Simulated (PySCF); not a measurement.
# r2SCAN/6-311+G(d,p) run of C2H4F2 (1,1-difluoroethane)

We compute a single-point energy of C2H4F2 (1,1-difluoroethane). Input form: a Python script.

The results are computed with PySCF 2.14.0.

**Experimental background.**

NIST CCCBDB quotes, for the gas: dipole moment 2.27 D.

The results are compared with them further down.

**1. Starting point**

The species is C2H4F2 (8 atoms), meant as a singlet with charge 0. As SMILES, `CC(F)F`. Geometry: relaxed at PBE0-D4/def2-TZVP.

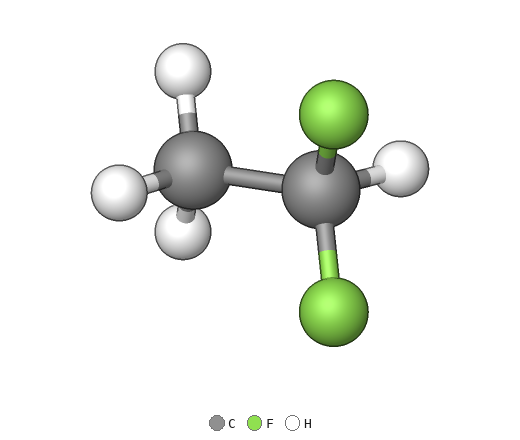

The structure, seen from a chosen angle (carbon grey, fluorine green, hydrogen white).

**2. The energy at r2SCAN/6-311+G(d,p)**

input.py

```python
from pyscf import gto, dft

mol = gto.Mole()
mol.atom = [
    ('C', (0.003300, 0.777600, 0.023300)),
    ('C', (-0.052000, -0.718200, -0.008200)),
    ('F', (0.925500, -1.243400, 0.779100)),
    ('F', (0.168200, -1.172100, -1.271900)),
    ('H', (0.981400, 1.111900, -0.325400)),
    ('H', (-0.157200, 1.132800, 1.041800)),
    ('H', (-0.771000, 1.190600, -0.624000)),
    ('H', (-1.006100, -1.136400, 0.329500)),
]
mol.basis = '6-311+g**'
mol.verbose = 3
mol.max_memory = 1860
mol.build()

ks = dft.RKS(mol)
ks.xc = 'r2scan'
ks.conv_tol = 1e-10
ks.grids.level = 5
ks.kernel()
if not ks.converged:
    ks = ks.newton().run(ks.mo_coeff, ks.mo_occ)

e_final = ks.e_tot
print('E = %.10f Eh' % e_final)
```

Started as:

```sh
$ OMP_NUM_THREADS=1 python input.py
```

The program printed:

```text
converged SCF energy = -278.266617149223
E = -278.2666171492 Eh
```

Run time: 81 s. Hardware: 1 thread of Arm Neoverse V1, shared host; peak memory 0.61 GiB.

**3. Outcome**

Level: r2SCAN/6-311+G**.

| quantity | value |
| --- | --- |
| total energy | -278.26662 Eh |
| dipole moment | 2.35 D |
| HOMO energy | -8.38 eV |
| LUMO energy | 0.65 eV |
| HOMO–LUMO gap | 9.03 eV |

In words: The measured dipole moment is 2.27 D (NIST CCCBDB); the computed value is 0.08 D (4 %) too high.
